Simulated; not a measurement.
The system is SnTe, space group Fm-3m.

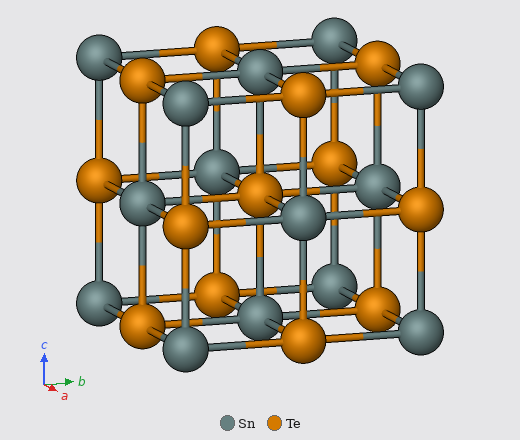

The structure (tin teal, tellurium orange). Some periodic images of atoms are drawn too.

The structure is cubic, space group Fm-3m (No. 225). Conventional cell: a = 6.288 Å, b = 6.288 Å, c = 6.288 Å, α = 90.00°, β = 90.00°, γ = 90.00°. Nearest to Sn lie 6 Te at 3.14 Å. Nearest to Te lie 6 Sn at 3.14 Å. Farther neighbours and most contacts between anions are not listed.

```
Sn Te
1.0
     0.00000    3.14402    3.14402
     3.14402    0.00000    3.14402
     3.14402    3.14402    0.00000
Sn Te
1 1
Direct
  0.00000 0.00000 0.00000
  0.50000 0.50000 0.50000
```

Computed with an electronic-structure code: DFT PBEsol, scalar-relativistic, plane waves, PAW. Settings: cutoff 420 eV, 12×12×12 k-mesh, fixed occupations, 3×3×3 q-mesh. Spin–orbit coupling is left out, which can shift and split bands of the heavier elements.

No LO-TO term; unit eigenvectors of the mass-weighted matrix.

The database entry behind the starting cell differs from later determinations by our own check (about 0.3 % short), so it need not match the best structure at ambient conditions.

Predict the vibrational modes at Γ.

2 atoms give 6 modes, of which three are translations at zero and 3 are optical. In the optical mode the centre of mass rests, so Sn takes the share M(Te)/(M(Sn) + M(Te)) = 52 % of the kinetic energy. The highest mode in this list at Γ, 27.3 cm⁻¹, has its largest share on Sn (52 % of the kinetic energy).

Modes at Γ, with each element's share of the kinetic energy:

| mode | frequency (cm⁻¹) | symmetry | Sn % | Te % |
| --- | --- | --- | --- | --- |
| 1 | 0.0 | T1u | 48 | 52 |
| 2 | 0.0 | T1u | 48 | 52 |
| 3 | 0.0 | T1u | 48 | 52 |
| 4 | 27.3 | T1u | 52 | 48 |
| 5 | 27.3 | T1u | 52 | 48 |
| 6 | 27.3 | T1u | 52 | 48 |

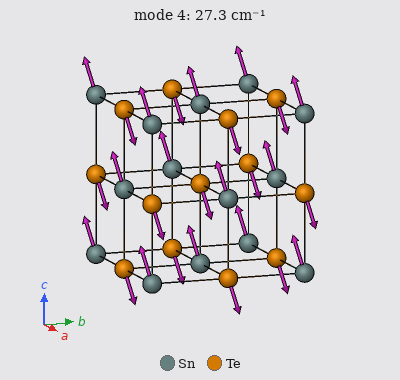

Displacement patterns of mode 4 at Γ; arrows are exaggerated.

Measured cost of this study's runs, whether or not they are used above (PBEsol, SnTe, cutoff 420 eV), all on 1 × NVIDIA GB200 with 16 threads of Arm Neoverse V2, shared host:

| run | atoms | k-mesh | q-mesh | dense mesh | runs | wall time |
| --- | --- | --- | --- | --- | --- | --- |
| SCF | 2 | 6×6×6 | – | – | 1 | 1.7 s |
| cell relaxation | 2 | 10×10×10 | – | – | 2 | 2 to 2.7 s each |
| SCF, dense-mesh levels and bands, from a saved state | 2 | 10×10×10 | – | 14×14×14 | 1 | 1.8 s |
| SCF and states at listed k-points, from a saved state | 2 | 10×10×10 | – | – | 3 | 1.5 to 1.6 s each |
| DFPT phonons | 2 | 10×10×10 | 2×2×2 | – | 1 | 20 s |
| SCF and states at listed k-points | 16 | 3×3×3 | – | – | 37 | 1.6 to 3.4 s each |
| DFPT phonons | 2 | 12×12×12 | 3×3×3 | – | 3 | 22 to 27 s each |
| SCF and states at listed k-points | 54 | 2×2×2 | – | – | 25 | 3.5 to 7.4 s each |
| SCF | 2 | 12×12×12 | – | – | 2 | 1.4 to 1.6 s each |
| SCF and states at listed k-points, from a saved state | 2 | 12×12×12 | – | – | 2 | 1.4 to 1.7 s each |

[Launcher and loader lines and one remark on files are left out of these logs.]

[Logs are printed without paths, hosts, clocks, repeated set-up lines and the standing remarks that a program may print on its own settings, such as how far it seeks lower states.]

[Hosts, paths, dates, database ids (printed as entryN), source tags and the programs' standing remarks are cut or masked in the printed files.]
